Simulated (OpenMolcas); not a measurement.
**Cr⁴⁺: multiconfigurational calculation**

- system: Cr⁴⁺, among 8 point charges of −1.6 e at 1.94 Å, cube (Oh), whose field is part of the energies.
- method: state-averaged CASSCF, active space 2 electrons in the shell 3d, basis ANO-RCC-VDZP, DKH2 scalar Hamiltonian, spin-orbit coupling by RASSI with atomic mean-field integrals (OpenMolcas)

## Input
```
&GATEWAY
Coord
1

Cr 0.0 0.0 0.0
Basis=ANO-RCC-VDZP
Group=XYZ
NoMove
AngMom=0.0 0.0 0.0
AMFI
XField
4 Angstrom 0
1.120060 1.120060 1.120060 -1.600000
1.120060 1.120060 -1.120060 -1.600000
1.120060 -1.120060 1.120060 -1.600000
1.120060 -1.120060 -1.120060 -1.600000
&SEWARD
&RASSCF
FileOrb=start.orb
Symmetry=1
Spin=3
nActEl=2 0 0
Inactive=3 6
Ras2=5 0
CIRoot=10 10 1
SDav=10
CIMx=300
Iter=120 100
PrWF=0.3
OrbListing=Nothing
MaxOrb=0
>>> COPY $Project.JobIph JOB001
&RASSCF
FileOrb=start.orb
Symmetry=1
Spin=1
nActEl=2 0 0
Inactive=3 6
Ras2=5 0
CIRoot=15 15 1
SDav=15
CIMx=300
Iter=120 100
PrWF=0.3
OrbListing=Nothing
MaxOrb=0
>>> COPY $Project.JobIph JOB002
&RASSI
NrOfJobIphs=2 10 15
1 2 3 4 5 6 7 8 9 10
1 2 3 4 5 6 7 8 9 10 11 12 13 14 15
IphNames
JOB001
JOB002
EJob
SpinOrbit
DIPRint=1.0
SOCoupling=1000.0
Subsets=2
Property=9
'ANGMOM' 1 'ANGMOM' 2 'ANGMOM' 3 'MLTPL  1' 1 'MLTPL  1' 2 'MLTPL  1' 3
'AMFI' 1 'AMFI' 2 'AMFI' 3
SOProperty=3
'ANGMOM' 1 'ANGMOM' 2 'ANGMOM' 3
```

The file start.orb holds starting orbitals from an earlier step. A driver script formed the levels outside the program, from RASSI's spin-orbit matrix and the active-space energies, averaged over the components of each term or state.

Launched with:
```bash
OMP_NUM_THREADS=1 MOLCAS_MEM=1689 MOLCAS_PROJECT=a pymolcas a.inp > a.log  # once for each step of the input, in one work folder
```

## Output (extracts)
```
--- SEWARD ---
Basis set label: CR.ANO-RCC...5S4P2D1F.

      Electronic valence basis set:
      ------------------
      Associated Effective Charge  24.000000 au
      Associated Actual Charge     24.000000 au
      Nuclear Model: Point charge

      Shell  nPrim  nBasis  Cartesian Spherical Contaminant
         s      21       5        X
         p      15       4        X
         d      10       2                 X
         f       6       1                 X
                  Relativistic Douglas-Kroll-Hess integrals:
                    - DKH order of Hamiltonian: 2
                    - DKH order of Properties : 0
                  Atomic mean-field integrals
--- RASSCF ---
Wave function specifications:
      -----------------------------

      Number of closed shell electrons          18
      Number of electrons in active shells       2
      Max number of holes in RAS1 space          0
      Max nr of electrons in RAS3 space          0
      Number of inactive orbitals                9
      Number of active orbitals                  5
      Number of secondary orbitals              20
      Spin quantum number                      1.0
      State symmetry                             1
Orbital specifications:
      -----------------------

      Symmetry species                           1   2
                                                ag  au
      Frozen orbitals                            0   0
      Inactive orbitals                          3   6
      Active orbitals                            5   0
      RAS1 orbitals                              0   0
      RAS2 orbitals                              5   0
      RAS3 orbitals                              0   0
      Secondary orbitals                         7  13
      Deleted orbitals                           0   0
      Number of basis functions                 15  19
      Number of CSFs                            10
      Number of root(s) required                10
      Iter CI   SX   CI       RASSCF       Energy    max ROT     max BLB   max BLB  Level Ln srch  Step   QN
          iter iter root      energy       change     param      element    value   shift minimum  type update
 Nr of preliminary CI iterations:   1
      Total energies have been shifted. Add                -1000.00 au
        1   1    6    0   -59.49933443    0.00E+00  -2.93E-01*   4  10 2 -5.95E-01*  0.00   0.00    SX    NO
        2   1    5    0   -59.92652745   -4.27E-01*  3.35E-02    5  11 2  1.78E-01*  0.17   0.00    SX    NO
        3   1    5    0   -59.93861306   -1.21E-02* -2.08E-02    4  10 2 -2.23E-02*  0.11   0.00    SX    NO
        4   1    5    0   -59.93941489   -8.02E-04*  6.40E-03    5  11 2  1.15E-02*  0.13   0.00    SX    NO
        5   1    5    0   -59.93951063   -9.57E-05* -1.71E-03    4  10 2 -3.62E-03*  0.12   0.74    QN   YES
        6   1    3    0   -59.93952358   -1.30E-05* -1.56E-05    1  10 2  2.65E-05   0.12   1.01    QN   YES
        7   1    3    0   -59.93952358   -8.77E-10   7.18E-07    3  10 1  4.19E-06   0.12   1.06    QN   YES
      Convergence after  7 iterations
        8   1    3    0   -59.93952358   -6.59E-12   7.18E-07    3  10 1  2.88E-07   0.12   1.06    QN   YES
      Natural orbitals and occupation numbers for root  1
      sym 1:   0.000000   0.000000   1.000000  -0.000000   1.000000
      Natural orbitals and occupation numbers for root  2
      sym 1:   0.268392  -0.000000   0.268392   0.731608   0.731608
      Natural orbitals and occupation numbers for root  3
      sym 1:   0.000000   0.652653   0.347347   0.347347   0.652653
::    RASSCF root number  1 Total energy:  -1059.98040416
::    RASSCF root number  2 Total energy:  -1059.96812218
::    RASSCF root number  3 Total energy:  -1059.96812218
::    RASSCF root number  4 Total energy:  -1059.96812218
::    RASSCF root number  5 Total energy:  -1059.95854193
::    RASSCF root number  6 Total energy:  -1059.95854193
::    RASSCF root number  7 Total energy:  -1059.95854193
::    RASSCF root number  8 Total energy:  -1059.87827978
::    RASSCF root number  9 Total energy:  -1059.87827978
::    RASSCF root number 10 Total energy:  -1059.87827978
--- RASSCF ---
Wave function specifications:
      -----------------------------

      Number of closed shell electrons          18
      Number of electrons in active shells       2
      Max number of holes in RAS1 space          0
      Max nr of electrons in RAS3 space          0
      Number of inactive orbitals                9
      Number of active orbitals                  5
      Number of secondary orbitals              20
      Spin quantum number                      0.0
      State symmetry                             1
Orbital specifications:
      -----------------------

      Symmetry species                           1   2
                                                ag  au
      Frozen orbitals                            0   0
      Inactive orbitals                          3   6
      Active orbitals                            5   0
      RAS1 orbitals                              0   0
      RAS2 orbitals                              5   0
      RAS3 orbitals                              0   0
      Secondary orbitals                         7  13
      Deleted orbitals                           0   0
      Number of basis functions                 15  19
      Number of CSFs                            15
      Number of root(s) required                15
      Iter CI   SX   CI       RASSCF       Energy    max ROT     max BLB   max BLB  Level Ln srch  Step   QN
          iter iter root      energy       change     param      element    value   shift minimum  type update
 Nr of preliminary CI iterations:   1
      Total energies have been shifted. Add                -1000.00 au
        1   1    3    0   -59.85456657    0.00E+00   1.41E-02    5  12 1 -7.87E-03*  0.12   0.00    SX    NO
        2   1    5    0   -59.85515692   -5.90E-04* -2.51E-03    6  10 2 -8.24E-03*  0.11   0.00    SX    NO
        3   1    4    0   -59.85519380   -3.69E-05*  1.09E-03    6  10 2  2.11E-03*  0.11   0.00    SX    NO
        4   1    4    0   -59.85519797   -4.16E-06*  3.55E-04    6  10 2 -8.03E-04*  0.11   0.00    SX    NO
        5   1    4    0   -59.85519847   -4.97E-07*  9.34E-05    6  10 2  2.72E-04*  0.11   0.74    QN   YES
        6   1    2    0   -59.85519853   -6.82E-08* -2.97E-07    3  10 1 -1.21E-06   0.11   1.00    QN   YES
        7   1    2    0   -59.85519853   -1.59E-12   3.61E-08    3  10 1 -1.81E-07   0.11   1.04    QN   YES
      Convergence after  7 iterations
        8   1    2    0   -59.85519853   -9.09E-13   3.61E-08    6  10 2  7.19E-09   0.11   1.04    QN   YES
      Natural orbitals and occupation numbers for root  1
      sym 1:   0.816867   0.233627   0.816867   0.109316   0.023323
      Natural orbitals and occupation numbers for root  2
      sym 1:   0.816867   0.010551   0.816867   0.134861   0.220854
      Natural orbitals and occupation numbers for root  3
      sym 1:   0.556215   0.451472   0.520534   0.001459   0.470320
::    RASSCF root number  1 Total energy:  -1059.90102994
::    RASSCF root number  2 Total energy:  -1059.90102994
::    RASSCF root number  3 Total energy:  -1059.89094335
::    RASSCF root number  4 Total energy:  -1059.89094335
::    RASSCF root number  5 Total energy:  -1059.89094335
::    RASSCF root number  6 Total energy:  -1059.85941475
::    RASSCF root number  7 Total energy:  -1059.85561838
::    RASSCF root number  8 Total energy:  -1059.85561838
::    RASSCF root number  9 Total energy:  -1059.85561838
::    RASSCF root number 10 Total energy:  -1059.84991546
::    RASSCF root number 11 Total energy:  -1059.84991546
::    RASSCF root number 12 Total energy:  -1059.84678499
::    RASSCF root number 13 Total energy:  -1059.84678499
::    RASSCF root number 14 Total energy:  -1059.84678499
::    RASSCF root number 15 Total energy:  -1059.68663231
--- RASSI ---
SPIN-FREE ENERGIES:
  (Shifted by EMIN (a.u.) =      -1059.9804041580)

 SF State       Relative EMIN(au)   Rel lowest level(eV)    D:o, cm**(-1)      L_eff

     1             0.0000000000        0.0000000000              0.0000         3.0
     2             0.0122819795        0.3342096891           2695.5829         3.0
     3             0.0122819795        0.3342096891           2695.5829         3.0
     4             0.0122819795        0.3342096891           2695.5829         3.0
     5             0.0218622319        0.5949016359           4798.2053         3.0
     6             0.0218622319        0.5949016359           4798.2053         3.0
     7             0.0218622319        0.5949016359           4798.2053         3.0
    11             0.0793742194        2.1598825409          17420.6275         2.2
    12             0.0793742194        2.1598825409          17420.6275         2.2
    13             0.0894608063        2.4343525553          19634.3775         2.1
    14             0.0894608063        2.4343525553          19634.3775         2.1
    15             0.0894608063        2.4343525553          19634.3775         2.1
    10             0.1021243816        2.7789459939          22413.7110         1.0
     8             0.1021243816        2.7789459939          22413.7110         1.0
     9             0.1021243816        2.7789459939          22413.7110         1.0
    16             0.1209894126        3.2922896390          26554.1067         4.0
    17             0.1247857789        3.3955940269          27387.3128         4.0
    18             0.1247857789        3.3955940269          27387.3128         4.0
    19             0.1247857789        3.3955940269          27387.3128         4.0
    20             0.1304887030        3.5507784970          28638.9600         3.9
    21             0.1304887030        3.5507784970          28638.9600         3.9
    22             0.1336191676        3.6359627802          29326.0176         4.0
    23             0.1336191676        3.6359627802          29326.0176         4.0
    24             0.1336191676        3.6359627802          29326.0176         4.0
    25             0.2937718443        7.9939391235          64475.4672         0.1
     Dipole printing threshold changed to   1.00000000E+00
Eigenvalues of complex Hamiltonian:
   -----------------------------------
  (Shifted by EMIN (a.u.) =      -1059.9804041580)

 SO State       Relative EMIN(au)   Rel lowest level(eV)    D:o, cm**(-1)     J-value

     1            -0.0004197381        0.0000000000              0.0000         2.4
     2            -0.0004197381        0.0000000000              0.0000         2.4
     3            -0.0004197381        0.0000000000              0.0000         2.4
     4             0.0115001044        0.3243554394           2616.1030         2.4
     5             0.0118437955        0.3337077510           2691.5345         2.2
     6             0.0118437955        0.3337077510           2691.5345         2.3
     7             0.0119888718        0.3376554790           2723.3751         2.5
     8             0.0119888718        0.3376554790           2723.3751         2.6
     9             0.0119888718        0.3376554790           2723.3751         2.5
    10             0.0124559220        0.3503645615           2825.8808         2.5
    11             0.0124559220        0.3503645615           2825.8808         2.6
    12             0.0124559220        0.3503645615           2825.8808         2.7
    13             0.0209444000        0.5813478136           4688.8863         2.4
    14             0.0209444000        0.5813478136           4688.8863         2.4
    15             0.0209444000        0.5813478136           4688.8863         2.4
    16             0.0214216350        0.5943340394           4793.6273         2.8
    17             0.0214216350        0.5943340394           4793.6273         2.6
    18             0.0232115564        0.6430402833           5186.4697         2.1
    19             0.0232115564        0.6430402833           5186.4697         3.3
    20             0.0232115564        0.6430402833           5186.4697         3.4
    21             0.0241470032        0.6684950868           5391.7765         3.2
    22             0.0792894015        2.1689961853          17494.1340         2.0
    23             0.0792894015        2.1689961853          17494.1340         1.4
    24             0.0891475568        2.4372502587          19657.7490         1.7
    25             0.0891475568        2.4372502587          19657.7490         1.6
    26             0.0891475568        2.4372502587          19657.7490         1.5
    27             0.1005221678        2.7467691904          22154.1876         0.1
    28             0.1013600812        2.7695699768          22338.0883         0.7
    29             0.1013600812        2.7695699768          22338.0883         0.7
    30             0.1013600812        2.7695699768          22338.0883         0.9
    31             0.1030542335        2.8156702092          22709.9118         1.8
    32             0.1030542335        2.8156702092          22709.9118         1.3
    33             0.1032633907        2.8213616664          22755.8165         1.7
    34             0.1032633907        2.8213616664          22755.8165         1.8
    35             0.1032633907        2.8213616664          22755.8165         1.2
    36             0.1210162286        3.3044409953          26652.1140         3.2
    37             0.1248086874        3.4076390570          27484.4625         2.2
    38             0.1248086874        3.4076390570          27484.4625         3.8
    39             0.1248086874        3.4076390570          27484.4625         3.4
    40             0.1305224499        3.5631184550          28738.4885         2.9
    41             0.1305224499        3.5631184550          28738.4885         3.3
Weights of the five most important spin-orbit-free states for each spin-orbit state.

 SO State  Total energy (au)           Spin-free states, spin, and weights
 -------------------------------------------------------------------------------------------------------
    1        -0.000420       1 1.0  0.9680    4 1.0  0.0148    2 1.0  0.0104    3 1.0  0.0064   13 0.0  0.0002
    2        -0.000420       1 1.0  0.9680    3 1.0  0.0113    2 1.0  0.0113    4 1.0  0.0089   14 0.0  0.0001
    3        -0.000420       1 1.0  0.9680    3 1.0  0.0138    2 1.0  0.0099    4 1.0  0.0078   14 0.0  0.0001
    4         0.011500       3 1.0  0.3333    4 1.0  0.3333    2 1.0  0.3333    6 1.0  0.0000    1 1.0  0.0000
    5         0.011844       4 1.0  0.3650    2 1.0  0.3368    3 1.0  0.2158    7 1.0  0.0415    6 1.0  0.0269
    6         0.011844       3 1.0  0.3959    2 1.0  0.2749    4 1.0  0.2467    5 1.0  0.0413    6 1.0  0.0274
    7         0.011989       3 1.0  0.4544    4 1.0  0.3582    2 1.0  0.1271    1 1.0  0.0315    5 1.0  0.0130
    8         0.011989       3 1.0  0.3909    2 1.0  0.3771    4 1.0  0.1717    1 1.0  0.0315    7 1.0  0.0139
    9         0.011989       2 1.0  0.4355    4 1.0  0.4098    3 1.0  0.0945    1 1.0  0.0315    5 1.0  0.0125
   10         0.012456       3 1.0  0.4401    4 1.0  0.4009    2 1.0  0.1396    5 1.0  0.0095    6 1.0  0.0079
   11         0.012456       4 1.0  0.5335    2 1.0  0.3569    3 1.0  0.0901    5 1.0  0.0097    7 1.0  0.0079
   12         0.012456       2 1.0  0.4841    3 1.0  0.4503    4 1.0  0.0461    6 1.0  0.0097    7 1.0  0.0095
```

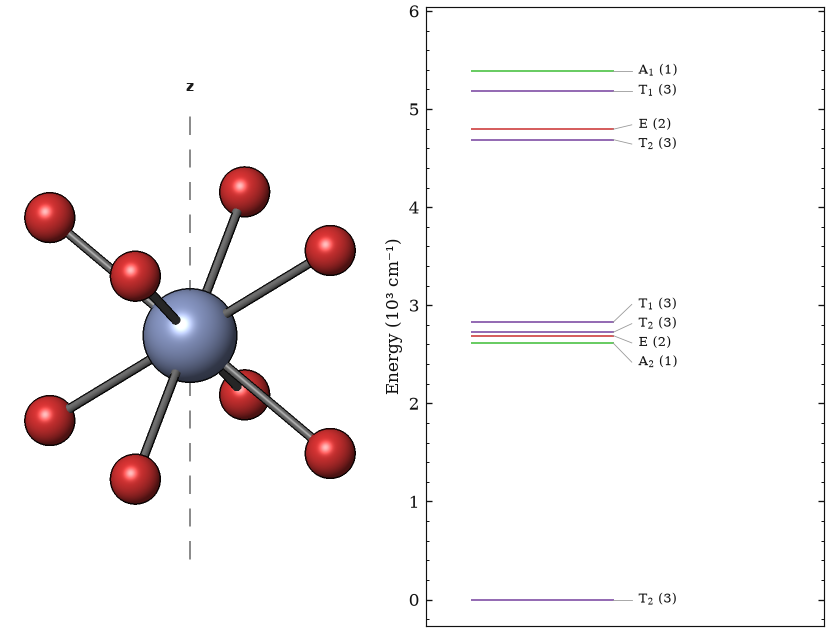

**Figure 1.** Cr⁴⁺ (3d²) among 8 point charges of −1.6 e at 1.94 Å, arranged as: cube (Oh), with its levels. Labels give the representation in O, Td, D4 or D3 as the site allows (double group for half-integer spin) where it could be assigned and, in brackets, the degeneracy; spin-free states, where drawn, share the zero of the spin-orbit levels. The ground level is T₂, 3-fold degenerate, 100 % from states of spin multiplicity 3. The next level lies at 2,620 cm⁻¹ (A₂).

## Results in brief

```
                                 quantity                                                                 value
                                  outcome                                                             converged
      energy of the lowest spin-free term                                                   −1059.98040 hartree
    energy of the lowest spin-orbit level                                                   −1059.98082 hartree
largest spread among components of a term                                                              0.0 cm⁻¹
                                 hardware  1 thread of Arm Neoverse N1, 90 GiB of memory available, shared host
                                wall time                                                                 7.8 s
```

## Remarks

Without dynamic correlation the splittings between terms come out too large, often by 20 to 50 %. Limits: point charges lack covalency, field too small at true ligand charges.
